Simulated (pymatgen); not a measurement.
# X-ray and neutron powder patterns of Na₂CdCl₄

Na₂CdCl₄ in the orthorhombic space group Pbam, a = 7.005 Å, b = 11.943 Å and c = 3.930 Å (computed by DFT). Both patterns were computed from this one structure by kinematic theory, for Cu Kα₁ radiation (1.5406 Å) and neutrons of 1.909 Å (nuclear scattering alone). The axis d doesn’t depend on the wavelength, so lines of the same planes stand at the same place.

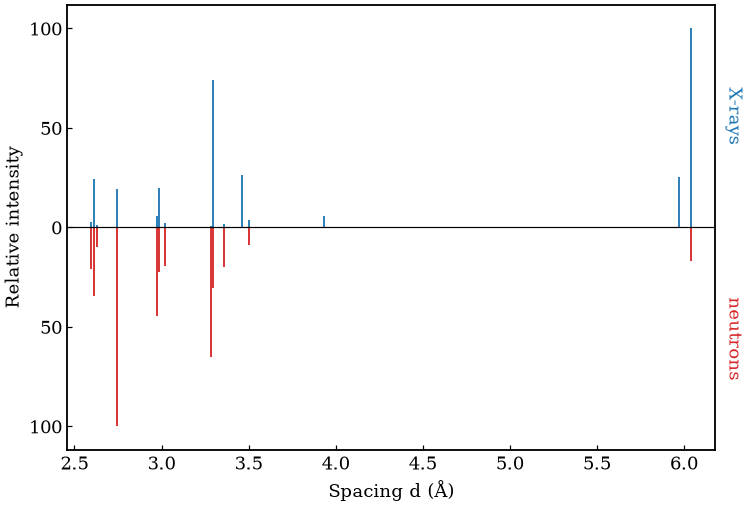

In the range that both cover, (110) (d = 6.042 Å) is the strongest line with X-rays and (140) (d = 2.747 Å) with neutrons. (140) goes from 19 % with X-rays to 100 % with neutrons. (110) goes from 100 % with X-rays to 17 % with neutrons. X-rays scatter from electrons, so Cd with 48 of them outweighs Na with 11, and the atoms' scattering falls off towards small d. Neutrons scatter from nuclei, without such a fall-off, and with scattering lengths that have nothing to do with the number of electrons: 4.9 fm for Cd, 9.6 fm for Cl and 3.6 fm for Na. The X-ray pattern was computed with B factors of 1.0 to 1.7 Å², the neutron pattern with the atoms at rest. Both patterns are scaled to their strongest line in the range shown, and some weak lines are left out. The run says nothing on whether this crystal structure is the stable one.

Run times and hardware (pymatgen, Na2CdCl4), all on 1 thread of Arm Neoverse V2, shared host:

| run | wall time |
| --- | --- |
| X-ray powder pattern | 1.2 s |
| neutron powder pattern | 1.2 s |
